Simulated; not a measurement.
# InSe: electron bands

A single layer of InSe with a hexagonal cell, 5.3 Å from its lowest to its highest nuclei, a = 3.996 Å in the plane. The plot shows bands calculated with the PBE functional (a plane-wave cutoff of 420 eV and 8 × 8 × 1 k-points). Zero is the top of the valence band.

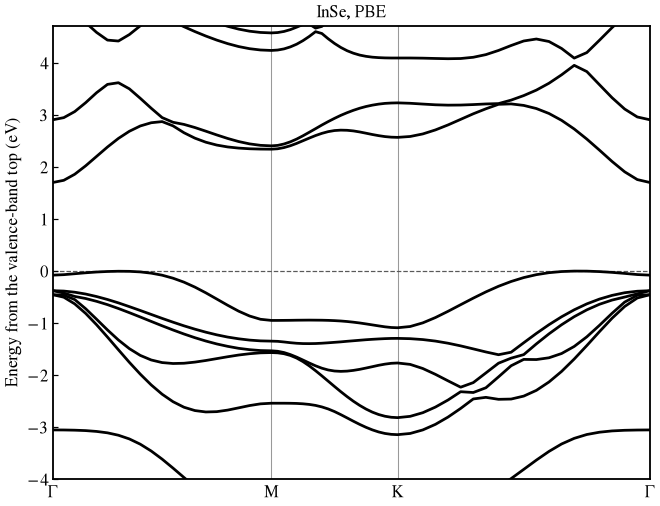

Along this path the valence-band top lies between Γ and K (about 30 % of the way from Γ) and the conduction-band bottom at Γ. That makes an indirect gap of 1.70 eV. Vertical transitions start at 1.78 eV, at Γ. Another maximum, between Γ and M (about 30 % of the way from Γ), lies only 3 meV lower. Gaps from PBE tend to fall short of measured ones, often by a third or more. Spin–orbit coupling is left out.

| point | highest filled (eV) | lowest empty (eV) | difference (eV) |
| --- | --- | --- | --- |
| Γ | −0.08 | 1.70 | 1.78 |
| M | −0.95 | 2.34 | 3.29 |
| K | −1.09 | 2.57 | 3.66 |

The run (SCF, optical response and bands, PBE, InSe, 4 atoms, k-mesh 8×8×1, cutoff 420 eV, dense mesh 18×18×1) took 2.5 min on 4 threads of Intel Xeon at 2.50GHz (Skylake/Cascade Lake), shared host.
